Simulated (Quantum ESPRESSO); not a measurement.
KI

The calculation's input:

```
&CONTROL
  calculation = 'scf'
  prefix = 'pwscf'
  outdir = './tmp'
  pseudo_dir = './pseudo'
  tprnfor = .true.
  disk_io = 'low'
/
&SYSTEM
  ibrav = 0
  nat = 2
  ntyp = 2
  ecutwfc = 74
  nbnd = 24
  input_dft = 'hse'
  occupations = 'fixed'
  noncolin = .true.
  lspinorb = .true.
  nqx1 = 3
  nqx2 = 3
  nqx3 = 3
  ecutfock = 148
/
&ELECTRONS
  conv_thr = 1d-07
  electron_maxstep = 120
  mixing_beta = 0.5
  adaptive_thr = .true.
/
ATOMIC_SPECIES
I    126.9045 I.upf
K     39.0983 K.upf
CELL_PARAMETERS angstrom
   0.0000000000    3.5327750000    3.5327750000
   3.5327750000    0.0000000000    3.5327750000
   3.5327750000    3.5327750000    0.0000000000
ATOMIC_POSITIONS angstrom
I      3.5327750000    3.5327750000    3.5327750000
K      0.0000000000    0.0000000000    0.0000000000
K_POINTS automatic
3 3 3 0 0 0
```

Launched as:

```sh
OMP_NUM_THREADS=1 mpirun -n 2 pw.x -nk 2 -in pw.in > pw.out
OMP_NUM_THREADS=1 mpirun -n 1 pp.x -in pp_density.in > pp_density.out
OMP_NUM_THREADS=1 mpirun -n 1 pp.x -in pp_potential.in > pp_potential.out
```

Below, planes, directions and counts refer to the conventional cell (a = 7.07 Å, b = 7.07 Å, c = 7.07 Å, α = 90.00°, β = 90.00°, γ = 90.00°).

Space group Fm-3m.

Method: Kohn-Sham DFT of a periodic cell, HSE06, spin-orbit coupling, PseudoDojo 0.4 FR PBE standard (Quantum ESPRESSO 7.5).

Question: What will maps of the valence pseudo-density show?

Answer: K–I (3.53 Å): the density is about 0.09 e/Å³ at the midpoint, with its minimum of 0.06 e/Å³ about 1.5 Å from K.

Question: Does the calculation give a band gap?

Answer: It is gapped, with a Kohn–Sham gap of 4.6 eV on the k-point mesh, an upper bound to the gap of this method.

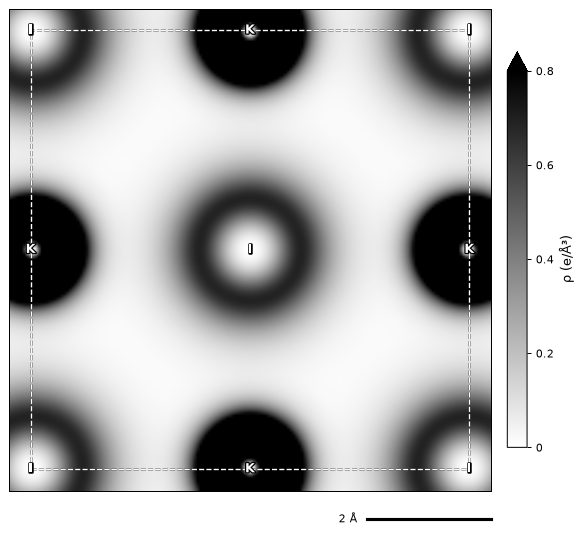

Computed valence pseudo-density on the (010) plane of the conventional cell. 

Core electrons are replaced by pseudopotentials, and the valence fields are smoothed inside the atomic spheres.

Timing: the HSE06 single point with spin-orbit coupling behind this (2 atoms in its input) took 4.8 min of wall time on 2 MPI ranks of Arm Neoverse V1. The host was shared, so the time is rough.
